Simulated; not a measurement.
# Cd on the Al site in Al₂O₃: how the atoms around it move

Cd on the Al site in Al₂O₃, a crystal with space group R3̄c: charge state +1, in a supercell of 80 atoms. The atoms were relaxed with PBEsol.

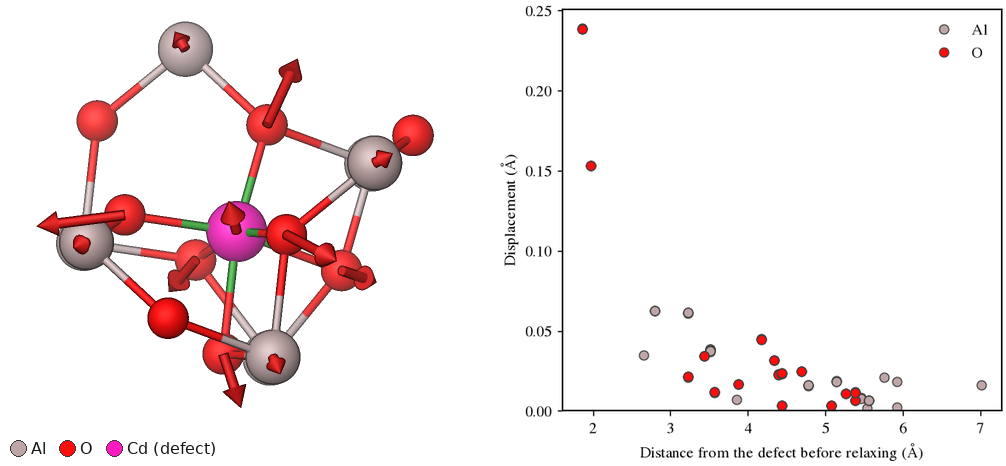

Left: the surroundings of the defect before relaxing, with arrows 6 times as long as the displacements. Right: how far each other atom moves.

The nearest neighbours of the Cd atom are six O. Their distance from it grows from 1.92 to 2.12 Å on average. Cd itself leaves the site's centre by 0.11 Å. The largest displacement of another atom is 0.24 Å; beyond 4.8 Å, half the shortest distance between a defect and its periodic image, no atom moves by more than 0.03 Å.

Run time: 66 s on 4 threads of Arm Neoverse V1, shared host (relaxation of atoms, PBEsol, Al31CdO48, 80 atoms, charge +1, k-mesh 1×1×1, cutoff 420 eV).
